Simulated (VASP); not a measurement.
## How SCF threshold and SCF solver change a VASP run on CrCuSe2

A convergence test on CrCuSe2: the SCF threshold and SCF solver. The series runs use LDA. The SCF threshold tried: EDIFF = 0.01; EDIFF = 0.001; EDIFF = 1E-04; EDIFF = 1E-05; EDIFF = 1E-06; EDIFF = 1E-08. The SCF solver tried: ALGO = Normal; ALGO = Fast; ALGO = VeryFast; ALGO = All; ALGO = Damped; AMIX = 0.1, BMIX = 0.01; AMIX = 0.8; IMIX = 1, AMIX = 0.2. The start is a cell from a database of measured crystal structures.

Program: VASP 6.6.1. Level of theory: LDA, spin-polarised from a ferromagnetic start; plane waves and PAW (Cr_pv, Cu, Se). Results are calculated unless marked as measured.

**1. The structure**

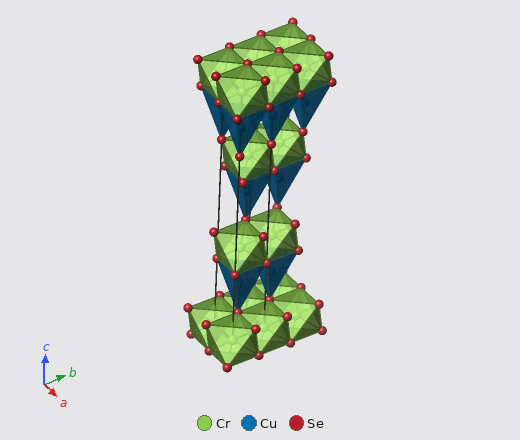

The cell as given, slightly off an axis (chromium green, copper blue, selenium red). 1×2×1 cells are drawn. This picture shows the conventional cell, with its axes. Bonds to atoms that aren't drawn are left out. Some periodic images of atoms are drawn too.

**2. SCF threshold: EDIFF = 0.01**

EDIFF stops the electronic loop; forces need it tighter than energies do. LDA, the lowest rung, knows the local density alone.

File INCAR:

```
SYSTEM = CrCuSe2
PREC = Accurate
ENCUT = 400
EDIFF = 0.01
NELM = 100
ISMEAR = -1
SIGMA = 0.05
LREAL = .FALSE.
ALGO = Normal
GGA = CA
NBANDS = 28
ISPIN = 2
MAGMOM = 3 0.6 0 0
LASPH = .TRUE.
LMAXMIX = 4
LORBIT = 11
LWAVE = .FALSE.
LCHARG = .FALSE.
KPAR = 4
ISIF = 2
```

File POSCAR:

```
CrCuSe2
1.0
    1.8380000000      3.1835093843      0.0000000000
   -1.8380000000      3.1835093843      0.0000000000
    0.0000000000     -2.1223395895      6.4566666667
Cr Cu Se
1 1 2
Direct
    0.0000000000      0.0000000000      0.0000000000
    0.1440000000      0.1440000000      0.4320000000
    0.2610000000      0.2610000000      0.7830000000
    0.7390000000      0.7390000000      0.2170000000
```

File KPOINTS:

```
Automatic mesh
0
Gamma
9 9 9
0 0 0
```

The projector-augmented-wave data sets are Cr_pv, Cu and Se (PBE family, release 64).

Command:

```
mpirun -np 4 vasp_std
```

Log:

```text
[banner, memory and clock lines left out]
running    4 mpi-ranks, on    1 nodes
 distrk:  each k-point on    1 cores,    4 groups
 distr:  one band on    1 cores,    1 groups

 POSCAR found type information on POSCAR CrCuSe
 POSCAR found :  3 types and       4 ions
|                                                                             |
|               ----> ADVICE to this user running VASP <----                  |
|                                                                             |
|     You enforced a specific xc type in the INCAR file but a different       |
|     [... a line on the potential file left out ...]
|     I HOPE YOU KNOW WHAT YOU ARE DOING!                                     |
|                                                                             |

 LDA part: xc-table for (Slater(with rela. corr.)+CA(PZ))
 , standard interpolation
 POSCAR, INCAR and KPOINTS ok, starting setup
 FFT: planning ... GRIDC
 FFT: planning ... GRID_SOFT
 FFT: planning ... GRID
 WAVECAR not read
 entering main loop
       N       E                     dE             d eps       ncg     rms          rms(c)
DAV:   1     0.242032780479E+03    0.24203E+03   -0.14329E+04 10848   0.112E+03
DAV:   2    -0.764237350026E+01   -0.24968E+03   -0.23525E+03  9652   0.299E+02
DAV:   3    -0.261832913789E+02   -0.18541E+02   -0.17747E+02 12272   0.891E+01
DAV:   4    -0.267941588696E+02   -0.61087E+00   -0.60798E+00 11776   0.159E+01
DAV:   5    -0.268216264263E+02   -0.27468E-01   -0.27451E-01 14188   0.350E+00    0.149E+01
DAV:   6    -0.263126686743E+02    0.50896E+00   -0.23038E+01 12216   0.841E+01    0.132E+01
DAV:   7    -0.249050073696E+02    0.14077E+01   -0.78984E+00 11368   0.441E+01    0.631E+00
DAV:   8    -0.245379566508E+02    0.36705E+00   -0.12286E+00 14644   0.284E+01    0.295E+00
DAV:   9    -0.245345081181E+02    0.34485E-02   -0.23271E-01 14256   0.540E+00    0.140E+00
DAV:  10    -0.245338550577E+02    0.65306E-03   -0.19537E-02  8868   0.105E+00
   1 F= -.24533855E+02 E0= -.24531057E+02  d E =-.559700E-02  mag=     2.9879
```

Run time: 58 s. Hardware: 4 MPI ranks of Intel Xeon Platinum 8488C (Sapphire Rapids), shared host; peak memory 1.2 GiB; 3.8 min of CPU time.

Lines that name or quote the potential files are left out of all logs, and their timing lines are given in words.

OUTCAR, selected parts (step 2):

```text
ion  position               nearest neighbor table
   1  0.000  0.000  0.000-   3 2.54   4 2.54   4 2.54   4 2.54   3 2.54   3 2.54   2 2.79
   2  0.144  0.144  0.432-   3 2.27   4 2.54   4 2.54   4 2.54   1 2.79
   3  0.261  0.261  0.783-   2 2.27   1 2.54   1 2.54   1 2.54
   4  0.739  0.739  0.217-   2 2.54   2 2.54   2 2.54   1 2.54   1 2.54   1 2.54

  LATTYP: Found a trigonal (rhomboedric) cell.
 ALAT       =     6.7965336590
 COS(alpha) =     0.8537330971

 Subroutine GETGRP returns: Found  6 space group operations
 (whereof  6 operations were pure point group operations)

The static configuration has the point symmetry C_3v.

 Found     85 irreducible k-points:

   k-points           NKPTS =     85   k-points in BZ     NKDIM =     85   number of bands    NBANDS=     28

   dimension x,y,z NGX =    24 NGY =   24 NGZ =   48
   dimension x,y,z NGXF=    48 NGYF=   48 NGZF=   96

   ENCUT  =  400.0 eV  29.40 Ry    5.42 a.u.   5.99  5.99 11.08*2*pi/ulx,y,z

   NELECT =      35.0000    total number of electrons

 k-points in reciprocal lattice and weights: Automatic mesh
   0.00000000  0.00000000  0.00000000       0.001
   0.11111111  0.00000000  0.00000000       0.008
   0.22222222  0.00000000  0.00000000       0.008
   0.33333333  0.00000000  0.00000000       0.008
   0.44444444  0.00000000  0.00000000       0.008
   0.11111111  0.11111111  0.00000000       0.008
   0.22222222  0.11111111  0.00000000       0.016
   0.33333333  0.11111111  0.00000000       0.016
   0.44444444  0.11111111  0.00000000       0.016
[...]
0.00000000  0.00000000  0.44444444       0.003
   0.11111111  0.00000000  0.44444444       0.008

 average (electrostatic) potential at core
       1 -70.9477       2 -65.2491       3 -52.9762       4 -53.4114

 E-fermi :   5.0690

 spin component 1
 k-point     1 :       0.0000    0.0000    0.0000
  band No.  band energies     occupation
    ...
     15       3.4843      1.00000
     16       3.4863      1.00000
     17       4.5945      0.99992
     18       5.0624      0.53290
     19       5.0624      0.53287
     20       6.6969      0.00000
     21       6.6969      0.00000
     22       7.0199      0.00000
     23       9.5673      0.00000
     24      10.5480      0.00000
    ...

 k-point     2 :       0.1111    0.0000    0.0000
  band No.  band energies     occupation
    ...
     15       3.4042      1.00000
     16       3.4837      1.00000
     17       4.5339      0.99998
     18       4.7764      0.99713
     19       5.0652      0.51921
     20       6.0341      0.00000
     21       6.5445      0.00000
     22       7.8593      0.00000
     23      10.2135      0.00000
     24      10.5474      0.00000
    ...

 k-point     3 :       0.2222    0.0000    0.0000
  band No.  band energies     occupation
    ...
     15       3.3107      1.00000
     16       3.4149      1.00000
     17       4.1683      1.00000
     18       4.6021      0.99991
     19       4.9211      0.95060
     20       5.6017      0.00002
     21       6.3036      0.00000
     22       8.8681      0.00000
     23      10.2683      0.00000
     24      10.5478      0.00000
    ...

 k-point     4 :       0.3333    0.0000    0.0000
  band No.  band energies     occupation
    ...
     15       3.2635      1.00000
     16       3.3919      1.00000
     17       3.7146      1.00000
     18       4.3674      1.00000
     19       4.5447      0.99997
     20       5.6777      0.00001
     21       6.1738      0.00000
     22       9.1914      0.00000
     23      10.1661      0.00000
     24      10.4848      0.00000
    ...

 k-point     5 :       0.4444    0.0000    0.0000
  band No.  band energies     occupation
    ...
     15       3.0947      1.00000
     16       3.5062      1.00000
     17       3.6679      1.00000
     18       4.0897      1.00000
     19       4.1706      1.00000
     20       5.6588      0.00001
     21       6.1187      0.00000
     22       9.1322      0.00000
     23       9.8251      0.00000
     24      10.2276      0.00000
    ...

 k-point     6 :       0.1111    0.1111    0.0000
  band No.  band energies     occupation
    ...
     15       3.4440      1.00000
     16       3.4647      1.00000
     17       4.4366      1.00000
     18       4.8685      0.98219
     19       5.0121      0.75744
     20       6.1046      0.00000
     21       6.5701      0.00000
     22       7.8559      0.00000
     23      10.2252      0.00000
     24      10.5475      0.00000
    ...

  Total       -2.9123882     -2.9123882     -3.4636745      0.0000000     -0.0000000      0.0000000
  in kB      -61.7546745    -61.7546745    -73.4442246      0.0000000     -0.0000000      0.0000000
  external PRESSURE =     -65.6511912 kB  Pullay stress =       0.0000000 kB

  energy-cutoff  :      400.00
  volume of cell :       75.56
      direct lattice vectors                 reciprocal lattice vectors
     1.838000000  3.183509384  0.000000000     0.272034820  0.157059377  0.051626226
    -1.838000000  3.183509384  0.000000000    -0.272034820  0.157059377  0.051626226
     0.000000000 -2.122339590  6.456666667     0.000000000  0.000000000  0.154878678

 POSITION                                       TOTAL-FORCE (eV/Angst)
 -----------------------------------------------------------------------------------
      0.00000      0.00000      0.00000         0.000000     -0.000000     -0.638585
      0.00000      0.00000      2.78928         0.000000     -0.000000     -0.681311
      0.00000      0.00000      5.05557         0.000000      0.000000      0.861297
      0.00000      4.24468      1.40110         0.000000      0.000000      0.458600
 -----------------------------------------------------------------------------------
    total drift:                                0.000000     -0.000026     -0.012569

  FREE ENERGIE OF THE ION-ELECTRON SYSTEM (eV)
  ---------------------------------------------------
  free  energy   TOTEN  =       -24.5338550577 eV

  energy  without entropy=      -24.5282580536  energy(sigma->0) =      -24.53105656

 total charge
# of ion       s       p       d       tot
------------------------------------------
    1        0.252   6.248   4.177  10.678
    2        0.382   0.308   9.261   9.951
    3        1.445   2.367   0.049   3.861
    4        1.445   2.375   0.058   3.878
--------------------------------------------------
tot          3.525  11.299  13.545  28.369

 magnetization (x)
# of ion       s       p       d       tot
------------------------------------------
    1        0.030   0.028   2.830   2.888
    2        0.005   0.002  -0.001   0.006
    3       -0.003  -0.086   0.010  -0.080
    4        0.001  -0.036   0.010  -0.025
--------------------------------------------------
tot          0.033  -0.093   2.848   2.789

[... 6 further parts left out ...]
```

The cell holds one magnetic atom, so no antiferromagnetic order fits into it. The PAW data sets were made with PBE, though LDA sets exist; this is a small mismatch.

Numbers from this step:

```yaml
scf_cycles: 10
electrons: 35
bands: 28
irreducible_k_points: 85
symmetry_operations: 6
free_energy_toten: -24.53 eV
energy_at_zero_smearing: -24.53 eV
fermi_energy: 5.069 eV
pressure: -6.565 GPa
moment_of_the_cell_from_the_last_line_of_the_log: 2.988 μB
metallic: yes
```

Spin moment in the PAW sphere by atom:

```
atom  spin moment in the PAW sphere (μB)
 Cr1                                2.89
 Cu2                                0.01
 Se3                               -0.08
 Se4                               -0.03
```

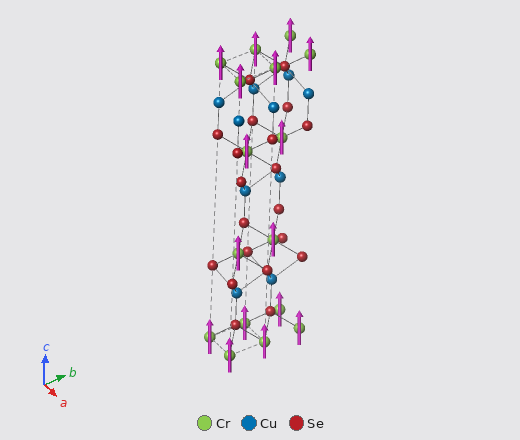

Spin moment in the PAW sphere as arrows, the longest 2.89 μB. Up and down stand for the sign. Arrows give size and sign along the axis of quantisation, drawn up and down the page. Bonds to atoms that aren't drawn are left out. 1×2×1 conventional cells are drawn. Some periodic images of atoms are drawn too.

The series starts at -6.1328 eV an atom and -6.57 GPa, after 10 cycles in 58 s.

**3. SCF threshold: EDIFF = 0.001**

Edit INCAR of step 2 so:

```diff
@@ -3,3 +3,3 @@
 ENCUT = 400
-EDIFF = 0.01
+EDIFF = 0.001
 NELM = 100
```

POSCAR is that of step 2.

KPOINTS is that of step 2.

Command:

```
mpirun -np 4 vasp_std
```

Log:

```text
[banner, memory and clock lines left out]
running    4 mpi-ranks, on    1 nodes
[...]
[... a notice as in an earlier step ...]

 LDA part: xc-table for (Slater(with rela. corr.)+CA(PZ))
 , standard interpolation
 POSCAR, INCAR and KPOINTS ok, starting setup
[...]
entering main loop
       N       E                     dE             d eps       ncg     rms          rms(c)
[... 4 cycles as in an earlier step ...]
DAV:   5    -0.268216269567E+02   -0.27468E-01   -0.27452E-01 14196   0.350E+00    0.149E+01
DAV:   6    -0.263126813569E+02    0.50895E+00   -0.23038E+01 12216   0.841E+01    0.132E+01
DAV:   7    -0.249050074985E+02    0.14077E+01   -0.78985E+00 11368   0.441E+01    0.631E+00
DAV:   8    -0.245379562587E+02    0.36705E+00   -0.12286E+00 14644   0.284E+01    0.295E+00
DAV:   9    -0.245345082221E+02    0.34480E-02   -0.23271E-01 14264   0.540E+00    0.140E+00
DAV:  10    -0.245340281015E+02    0.48012E-03   -0.21269E-02 12408   0.105E+00    0.670E-01
DAV:  11    -0.245334555797E+02    0.57252E-03   -0.92748E-03 12204   0.184E+00
   1 F= -.24533456E+02 E0= -.24530857E+02  d E =-.519734E-02  mag=     2.9806
```

It took 57 s on 4 MPI ranks; peak memory 1.2 GiB; 3.7 min of CPU time.

OUTCAR, selected parts (step 3):

```text
  Total       -2.7732962     -2.7732962     -3.6160430      0.0000000     -0.0000000      0.0000000
  in kB      -58.8053495    -58.8053495    -76.6750664      0.0000000     -0.0000000      0.0000000
  external PRESSURE =     -64.7619218 kB  Pullay stress =       0.0000000 kB

 POSITION                                       TOTAL-FORCE (eV/Angst)
 -----------------------------------------------------------------------------------
      0.00000      0.00000      0.00000         0.000000     -0.000000     -0.640084
      0.00000      0.00000      2.78928         0.000000     -0.000000     -0.661495
      0.00000      0.00000      5.05557         0.000000      0.000000      0.826576
      0.00000      4.24468      1.40110         0.000000      0.000000      0.475003
 -----------------------------------------------------------------------------------
    total drift:                                0.000000     -0.000015     -0.001302

  FREE ENERGIE OF THE ION-ELECTRON SYSTEM (eV)
  ---------------------------------------------------
  free  energy   TOTEN  =       -24.5334555797 eV

  energy  without entropy=      -24.5282582431  energy(sigma->0) =      -24.53085691

 magnetization (x)
# of ion       s       p       d       tot
------------------------------------------
    1        0.029   0.028   2.805   2.862
    2        0.005   0.002   0.000   0.008
    3       -0.003  -0.081   0.010  -0.074
    4        0.001  -0.033   0.010  -0.021
--------------------------------------------------
tot          0.032  -0.084   2.826   2.775

[... 2 parts as in an earlier step ...]

[... 1 further part left out ...]
[key lines of the parts left out:]
E-fermi :   5.0936
```

Against the run before the energy moves by +0.05 meV an atom and the pressure by +0.09 GPa, after 11 cycles in 57 s.

**4. SCF threshold: EDIFF = 1E-04**

Edit INCAR of step 3 so:

```diff
@@ -3,3 +3,3 @@
 ENCUT = 400
-EDIFF = 0.001
+EDIFF = 1E-04
 NELM = 100
```

POSCAR is that of step 3.

KPOINTS is that of step 3.

Command:

```
mpirun -np 4 vasp_std
```

Log:

```text
[... set-up lines as in an earlier step ...]
 entering main loop
       N       E                     dE             d eps       ncg     rms          rms(c)
[... 10 cycles as in an earlier step ...]
DAV:  11    -0.245334649177E+02    0.56318E-03   -0.93681E-03 14040   0.184E+00    0.243E-01
DAV:  12    -0.245335671055E+02   -0.10219E-03   -0.10110E-03 12756   0.281E-01    0.638E-02
DAV:  13    -0.245335830734E+02   -0.15968E-04   -0.36997E-05  6540   0.730E-02
   1 F= -.24533583E+02 E0= -.24530929E+02  d E =-.530823E-02  mag=     2.9778
```

It took 56 s on 4 MPI ranks; peak memory 1.2 GiB; 3.7 min of CPU time.

Parts of OUTCAR (step 4):

```text
  Total       -2.5916747     -2.5916747     -3.3354460      0.0000000     -0.0000000      0.0000000
  in kB      -54.9542222    -54.9542222    -70.7252501      0.0000000     -0.0000000      0.0000000
  external PRESSURE =     -60.2112315 kB  Pullay stress =       0.0000000 kB

 POSITION                                       TOTAL-FORCE (eV/Angst)
 -----------------------------------------------------------------------------------
      0.00000      0.00000      0.00000         0.000000     -0.000000     -0.636461
      0.00000      0.00000      2.78928         0.000000     -0.000000     -0.664599
      0.00000      0.00000      5.05557         0.000000      0.000000      0.847544
      0.00000      4.24468      1.40110         0.000000      0.000000      0.453515
 -----------------------------------------------------------------------------------
    total drift:                                0.000000     -0.000018      0.000418

  FREE ENERGIE OF THE ION-ELECTRON SYSTEM (eV)
  ---------------------------------------------------
  free  energy   TOTEN  =       -24.5335830734 eV

  energy  without entropy=      -24.5282748413  energy(sigma->0) =      -24.53092896

 magnetization (x)
# of ion       s       p       d       tot
------------------------------------------
    1        0.029   0.028   2.799   2.855
    2        0.006   0.002   0.001   0.009
    3       -0.003  -0.079   0.010  -0.072
    4        0.001  -0.031   0.010  -0.020
--------------------------------------------------
tot          0.032  -0.080   2.821   2.773

[... 2 parts as in an earlier step ...]

[... 1 further part left out ...]
[key lines of the parts left out:]
E-fermi :   5.0902
```

Against the run before the energy moves by -0.02 meV an atom and the pressure by +0.46 GPa, after 13 cycles in 56 s.

**5. SCF threshold: EDIFF = 1E-05**

Edit INCAR of step 4 so:

```diff
@@ -3,3 +3,3 @@
 ENCUT = 400
-EDIFF = 1E-04
+EDIFF = 1E-05
 NELM = 100
```

POSCAR is that of step 4.

KPOINTS is that of step 4.

Command:

```
mpirun -np 4 vasp_std
```

Log:

```text
[... set-up lines as in an earlier step ...]
 entering main loop
       N       E                     dE             d eps       ncg     rms          rms(c)
[... 11 cycles as in an earlier step ...]
DAV:  12    -0.245335672414E+02   -0.10232E-03   -0.10124E-03 13148   0.281E-01    0.639E-02
DAV:  13    -0.245335841475E+02   -0.16906E-04   -0.46485E-05 12876   0.727E-02    0.335E-02
DAV:  14    -0.245335872431E+02   -0.30956E-05   -0.68954E-06  7004   0.455E-02
   1 F= -.24533587E+02 E0= -.24530937E+02  d E =-.530059E-02  mag=     2.9780
```

Wall time 69 s (4 MPI ranks); peak memory 1.2 GiB.

Parts of OUTCAR (step 5):

```text
  Total       -2.5728172     -2.5728172     -3.3292305      0.0000000     -0.0000000      0.0000000
  in kB      -54.5543666    -54.5543666    -70.5934567      0.0000000     -0.0000000      0.0000000
  external PRESSURE =     -59.9007300 kB  Pullay stress =       0.0000000 kB

 POSITION                                       TOTAL-FORCE (eV/Angst)
 -----------------------------------------------------------------------------------
      0.00000      0.00000      0.00000         0.000000     -0.000000     -0.636690
      0.00000      0.00000      2.78928         0.000000     -0.000000     -0.665170
      0.00000      0.00000      5.05557         0.000000      0.000000      0.849418
      0.00000      4.24468      1.40110         0.000000      0.000000      0.452442
 -----------------------------------------------------------------------------------
    total drift:                                0.000000     -0.000019     -0.000463

  FREE ENERGIE OF THE ION-ELECTRON SYSTEM (eV)
  ---------------------------------------------------
  free  energy   TOTEN  =       -24.5335872431 eV

  energy  without entropy=      -24.5282866517  energy(sigma->0) =      -24.53093695

 magnetization (x)
# of ion       s       p       d       tot
------------------------------------------
    1        0.029   0.028   2.799   2.855
    2        0.006   0.002   0.001   0.009
    3       -0.003  -0.079   0.010  -0.072
    4        0.001  -0.031   0.010  -0.020
--------------------------------------------------
tot          0.032  -0.080   2.820   2.772

[... 2 parts as in an earlier step ...]

[... 1 further part left out ...]
[key lines of the parts left out:]
E-fermi :   5.0911
```

Against the run before the energy stays within 0.01 meV an atom; the pressure moves by +0.03 GPa, after 14 cycles in 69 s.

(Part 1 of 3 ends here.)

[Lines on the potential files, build, host, timing and source positions are cut from VASP's logs without a mark.]

[Logs are printed without paths, hosts, clocks, repeated set-up lines and the standing remarks that a program may print on its own settings, such as how far it seeks lower states.]

[Hosts, paths, dates, database ids (printed as entryN), source tags and the programs' standing remarks are cut or masked in the printed files.]

[A measured line is paired with the nearest computed mode of its activity, which favours agreement.]

[In band tables of VASP the shares of atoms and orbitals are scaled to a sum of 1 inside the atoms' spheres.]
